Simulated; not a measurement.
# CHAlN+ (singlet): correlated methods under varied settings

What do other methods and options give for CHAlN+ (singlet) at this geometry, and how long do they take?

Method: the settings change from run to run; program: unnamed code, Gaussian basis.

19 further runs of the same task are left out: 9 that didn't finish, 10 set aside as unsound or not needed.

### 1 The geometry

The geometry is a PBE0/def2-TZVP stationary point (not a proven minimum) of the parent state, kept for this charge and spin.

4 atoms, charge 1, spin multiplicity 1.

Atoms are counted from 1 here; the program's logs count them from 0.

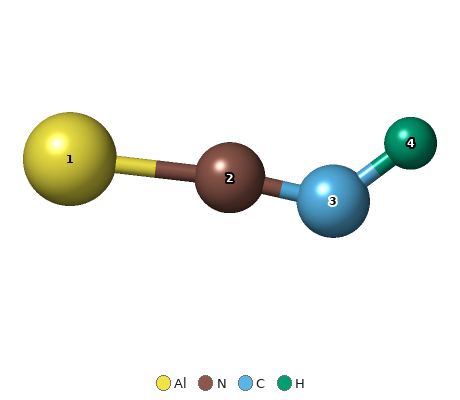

The structure; aluminium yellow, nitrogen brown, carbon blue, hydrogen teal; atoms are numbered from 1 in the order of the file.

As a file:

```
Al   -0.00001   -0.11396    2.17553
N     0.00006   -0.12306    0.34232
C    -0.00002   -0.25929   -0.85721
H    -0.00003    0.49631   -1.66064
```

### 2 CISD/def2-mTZVP

Contents of in.yaml:

```yaml
crystal:
  periodic: [false, false, false]
  atoms:
    - {symbol: Al, position_ang: [-0.000006, -0.113958, 2.175529]}
    - {symbol: N, position_ang: [0.000059, -0.123062, 0.342317]}
    - {symbol: C, position_ang: [-0.000023, -0.259290, -0.857208]}
    - {symbol: H, position_ang: [-0.000030, 0.496310, -1.660638]}
basis:
  gaussian: {orbitals: def2-mTZVP, point_charges: [{charge: 1.00, position_ang: [3.721, -0.747, -0.401]}]}
total_charge: 1
correlation: {active_space: {ras: {orbitals: [6, 0, 50], electrons: 12, max_holes: 2, max_particles: 2}, fixed_orbitals: true}}
scf: {lower_state_search: off}
```

Command:

```console
dft run in.yaml --threads 1 --pin off --events-out ev --progress --plain --max-ram 2393MiB
```

The log of the run:

```text
Functional definition: HF
  name "HF"
  cite "Fock, Z. Phys. 61, 126 (1930) doi:10.1007/BF01340294"
  parent pbe
  exchange = exact_x
  correlation = 0
these checks for a lower state are left out or cut short: stability, starts, cluster_reference, orbital_swaps, neighbouring_geometries, increment
559 factors; integrals over basis functions are off by at most 9.7e-4 eV
mean field evaluation 1: about -9081.8578 eV, gradient 6.9e1 eV
mean field evaluation 2: about -9081.8620 eV, gradient 6.9e1 eV
mean field evaluation 4: about -9098.3159 eV, gradient 1.4e1 eV
mean field evaluation 8: about -9099.9736 eV, gradient 6.7e-1 eV
mean field evaluation 16: about -9099.9801 eV, gradient 3.0e-6 eV
mean field -9099.98011307 eV, -334.4181009673 hartree, gradient 3.0e-6 eV, S^2 0.000000; 0 other end points of the search recorded, 0 dependent functions left out
reference -9099.98011307 eV, -334.4181009673 hartree; 13, 13 occupied and 50, 50 virtual orbitals, 559 factors
state -9108.63050362 eV, -334.7359969567 hartree
Total energy: -9108.63050362 eV, -334.7359969567 hartree
Checks for a lower state left out: stability, starts, cluster_reference, orbital_swaps, neighbouring_geometries, increment
```

Wall time 8 s (1 thread of AMD EPYC, shared host).

From the report: 127,351 determinants.

### 3 CCSD(T)/cc-pVDZ

Contents of in.yaml:

```yaml
crystal:
  periodic: [false, false, false]
  atoms:
    - {symbol: Al, position_ang: [-0.000006, -0.113958, 2.175529]}
    - {symbol: N, position_ang: [0.000059, -0.123062, 0.342317]}
    - {symbol: C, position_ang: [-0.000023, -0.259290, -0.857208]}
    - {symbol: H, position_ang: [-0.000030, 0.496310, -1.660638]}
basis:
  gaussian: {orbitals: cc-pVDZ, point_charges: [{charge: -0.50, position_ang: [4.125, 0.497, -0.314]}]}
total_charge: 1
magnetization: {spin_polarized: true, initial_magnetization: 0}
hamiltonian: {xc: {name: B3LYP}}
correlation: {method: ccsd_t, electrons: outside_noble_gas}
```

The command is unchanged.

The log of the run, cut to the lines that bear on the results:

```text
Functional definition: B3LYP
  name "B3LYP"
  cite "Stephens, Devlin, Chabalowski & Frisch, J. Phys. Chem. 98, 11623 (1994) doi:10.1021/j100096a001"
  cite "Becke, Phys. Rev. A 38, 3098 (1988) doi:10.1103/PhysRevA.38.3098"
  cite "Lee, Yang & Parr, Phys. Rev. B 37, 785 (1988) doi:10.1103/PhysRevB.37.785"
  cite "Vosko, Wilk & Nusair, Can. J. Phys. 58, 1200 (1980) doi:10.1139/p80-159"
[...]
495 factors; integrals over basis functions are off by at most 1.2e-3 eV
[...]
mean field -9133.18193408 eV, -335.6382453842 hartree, gradient 7.7e-6 eV, S^2 0.000000; 4 other end points of the search recorded, 0 dependent functions left out
7 core orbitals not correlated: weight in the atoms' cores, before any rotation towards them, 1.000 or more for the frozen orbitals, at most 0.000 for the correlated occupied ones
reference -9103.95530370 eV, -334.5641865286 hartree; 6, 6 occupied and 38, 38 virtual orbitals, 495 factors
second order -9.46862264 eV of doubles, -0.28255226 eV of singles
cycle   1  -9.11948196 eV  change    6.2e-1 eV  update   1.3e-1
[...]
cycle  13  -9.79052900 eV  change   -8.7e-6 eV  update   2.9e-6
perturbative correction -0.47544441 eV, -0.0174722599 hartree
Total energy: -9114.22127712 eV, -334.9414540931 hartree
```

It took 14 s on 1 thread of AMD EPYC, shared host.

From the report: ⟨S²⟩ of the determinant 0.000 (pure singlet: 0.00); correlation -10.2660 eV; T1 0.013; largest double amplitude 0.10. The orbitals are Kohn-Sham ones, so correlation energy and T1 don't compare with those on Hartree-Fock orbitals.

### 4 CISD/STO-3G

Contents of in.yaml:

```yaml
crystal:
  periodic: [false, false, false]
  atoms:
    - {symbol: Al, position_ang: [-0.000006, -0.113958, 2.175529]}
    - {symbol: N, position_ang: [0.000059, -0.123062, 0.342317]}
    - {symbol: C, position_ang: [-0.000023, -0.259290, -0.857208]}
    - {symbol: H, position_ang: [-0.000030, 0.496310, -1.660638]}
basis:
  gaussian: {orbitals: STO-3G}
total_charge: 1
correlation: {active_space: {ras: {orbitals: [6, 0, 7], electrons: 12, max_holes: 2, max_particles: 2}, fixed_orbitals: true}}
accuracy: high
scf: {lower_state_search: off}
output: {forces: true}
```

Launched as before.

The log of the run, cut to the lines that bear on the results:

```text
Functional definition: HF
  name "HF"
  cite "Fock, Z. Phys. 61, 126 (1930) doi:10.1007/BF01340294"
  parent pbe
[...]
346 factors; integrals over basis functions are off by at most 4.0e-9 eV
[...]
mean field -8993.97697645 eV, -330.5225575480 hartree, gradient 1.6e-8 eV, S^2 0.000000; 0 other end points of the search recorded, 0 dependent functions left out
reference -8993.97697645 eV, -330.5225575480 hartree; 13, 13 occupied and 7, 7 virtual orbitals, 346 factors
state -8999.30607726 eV, -330.7183983907 hartree
[...]
Total energy: -8999.30607726 eV, -330.7183983907 hartree
Atom 0 at    -0.000006    -0.113958     2.175529 Å, force    -0.000150     0.021092     4.818929 eV/Å
Atom 1 at     0.000059    -0.123062     0.342317 Å, force     0.000010    -1.764862    -5.028234 eV/Å
Atom 2 at    -0.000023    -0.259290    -0.857208 Å, force     0.000295     2.701145     1.928738 eV/Å
Atom 3 at    -0.000030     0.496310    -1.660638 Å, force    -0.000155    -0.957375    -1.719433 eV/Å
Dipole moment:    -0.000014     0.088420    -0.225459 e Å
Checks for a lower state left out: starts, cluster_reference, orbital_swaps, neighbouring_geometries, increment
```

Wall time 1.1 s (1 thread of AMD EPYC, shared host).

From the report: 2,479 determinants.

### 5 HF/6-31G*

Contents of in.yaml:

```yaml
crystal:
  periodic: [false, false, false]
  atoms:
    - {symbol: Al, position_ang: [-0.000006, -0.113958, 2.175529]}
    - {symbol: N, position_ang: [0.000059, -0.123062, 0.342317]}
    - {symbol: C, position_ang: [-0.000023, -0.259290, -0.857208]}
    - {symbol: H, position_ang: [-0.000030, 0.496310, -1.660638]}
basis:
  gaussian: {orbitals: "6-31G*"}
total_charge: 1
magnetization: {spin_polarized: false}
hamiltonian: {xc: hf}
output: {orbitals: {seedname: orbitals}}
```

Same command.

The log of the run:

```text
Functional definition: HF
  name "HF"
  cite "Fock, Z. Phys. 61, 126 (1930) doi:10.1007/BF01340294"
  parent pbe
  exchange = exact_x
  correlation = 0
479 factors; integrals over basis functions are off by at most 7.4e-4 eV
mean field evaluation 1: about -9096.3763 eV, gradient 5.1e1 eV
mean field evaluation 2: about -9096.3802 eV, gradient 5.1e1 eV
mean field evaluation 4: about -9102.0408 eV, gradient 4.8e0 eV
mean field evaluation 8: about -9102.1518 eV, gradient 2.8e-1 eV
mean field -9102.15371111 eV, -334.4979792220 hartree, gradient 1.5e-5 eV, S^2 0.000000; 0 other end points of the search recorded, 0 dependent functions left out
reference -9102.15371111 eV, -334.4979792220 hartree; 13, 13 occupied and 38, 38 virtual orbitals, 479 factors
Total energy: -9102.15371111 eV, -334.4979792220 hartree
```

Run time: 0.76 s. Hardware: 1 thread of AMD EPYC, shared host.

### 6 BCCD on RHF/6-31++G**

in.yaml: that of step 5 with these lines changed.

```diff
@@ -8,6 +8,6 @@
 basis:
-  gaussian: {orbitals: "6-31G*"}
+  gaussian: {orbitals: "6-31++G**"}
 total_charge: 1
 magnetization: {spin_polarized: false}
-hamiltonian: {xc: hf}
-output: {orbitals: {seedname: orbitals}}
+correlation: {method: bccd, electrons: outside_noble_gas, diis_vectors: 12}
+output: {forces: true}
```

Launched as before.

The log of the run, cut to the lines that bear on the results:

```text
Functional definition: HF
  name "HF"
  cite "Fock, Z. Phys. 61, 126 (1930) doi:10.1007/BF01340294"
  parent pbe
[...]
583 factors; integrals over basis functions are off by at most 7.9e-4 eV
[...]
mean field -9102.28679835 eV, -334.5028700879 hartree, gradient 2.1e-6 eV, S^2 0.000000; 1 other end points of the search recorded, 0 dependent functions left out; unrestricted orbitals would lower it
7 core orbitals not correlated: weight in the atoms' cores, before any rotation towards them, 1.000 or more for the frozen orbitals, at most 0.000 for the correlated occupied ones
reference -9102.28679835 eV, -334.5028700879 hartree; 6, 6 occupied and 54, 54 virtual orbitals, 583 factors
second order -9.18200197 eV of doubles, -0.00000000 eV of singles
cycle   1  -9.03581425 eV  change    1.5e-1 eV  update   1.2e-1
[...]
cycle  14  -9.64203901 eV  change    3.1e-7 eV  update   2.2e-6
[...]
Total energy: -9111.92883736 eV, -334.8572084859 hartree
Atom 0 at    -0.000006    -0.113958     2.175529 Å, force    -0.000111     0.007808     3.897016 eV/Å
Atom 1 at     0.000059    -0.123062     0.342317 Å, force    -0.000258    -1.858022    -7.562627 eV/Å
Atom 2 at    -0.000023    -0.259290    -0.857208 Å, force     0.000489     3.309894     4.417904 eV/Å
Atom 3 at    -0.000030     0.496310    -1.660638 Å, force    -0.000120    -1.459680    -0.752294 eV/Å
Dipole moment:    -0.000010     0.107721    -0.674590 e Å
```

It took 12 s on 1 thread of AMD EPYC, shared host.

From the report: correlation -9.6420 eV; largest double amplitude 0.11.

### 7 BCCD(T) on RHF/cc-pVDZ

in.yaml: that of step 6 with these lines changed.

```diff
@@ -8,6 +8,7 @@
 basis:
-  gaussian: {orbitals: "6-31++G**"}
+  gaussian: {orbitals: cc-pVDZ}
 total_charge: 1
 magnetization: {spin_polarized: false}
-correlation: {method: bccd, electrons: outside_noble_gas, diis_vectors: 12}
-output: {forces: true}
+correlation: {method: bccd_t, electrons: all}
+accuracy: high
+scf: {omitted_lower_state_checks: [cluster_reference]}
```

The command is unchanged.

The log of the run, cut to the lines that bear on the results:

```text
Functional definition: HF
  name "HF"
  cite "Fock, Z. Phys. 61, 126 (1930) doi:10.1007/BF01340294"
  parent pbe
[...]
1060 factors; integrals over basis functions are off by at most 3.6e-9 eV
[...]
mean field -9102.73089575 eV, -334.5191903664 hartree, gradient 2.5e-8 eV, S^2 0.000000; 1 other end points of the search recorded, 0 dependent functions left out; unrestricted orbitals would lower it
reference -9102.73089575 eV, -334.5191903664 hartree; 13, 13 occupied and 38, 38 virtual orbitals, 1060 factors
second order -9.25559808 eV of doubles, -0.00000000 eV of singles
cycle   1  -9.13033910 eV  change    1.3e-1 eV  update   1.2e-1
[...]
cycle  26  -9.72245996 eV  change   -2.2e-9 eV  update   1.0e-9
perturbative correction -0.47349097 eV, -0.0174004723 hartree
Total energy: -9112.92684669 eV, -334.8938846520 hartree
Checks for a lower state left out: cluster_reference
```

Wall time 14 s (1 thread of AMD EPYC, shared host).

From the report: correlation -10.1960 eV; largest double amplitude 0.11.

### 8 All runs side by side

| level | correlated | functions | energy (eV) | time |
| --- | --- | --- | --- | --- |
| CISD/def2-mTZVP (beside a point charge) | valence | 63 | -9108.6305 | 8 s |
| CCSD(T)/cc-pVDZ (beside a point charge, on B3LYP orbitals) | outside noble gas | 51 | -9114.2213 | 14 s |
| CISD/STO-3G | outside noble gas | 20 | -8999.3061 | 1.1 s |
| HF/6-31G* |  | 51 | -9102.1537 | 0.76 s |
| BCCD on RHF/6-31++G** | outside noble gas | 67 | -9111.9288 | 12 s |
| BCCD(T) on RHF/cc-pVDZ | all | 51 | -9112.9268 | 14 s |

### 9 What came out

| quantity | value |
| --- | --- |
| runs | 6 |
| quickest | HF/6-31G*, 0.76 s |
| slowest | CCSD(T)/cc-pVDZ (beside a point charge, on B3LYP orbitals), 14 s |

In words: Total energies in different bases, with other cores or another treatment of relativity can't be set against each other. CCSD(T)/cc-pVDZ (beside a point charge, on B3LYP orbitals) took 18 times as long as HF/6-31G*; the jobs differ in more than the method.
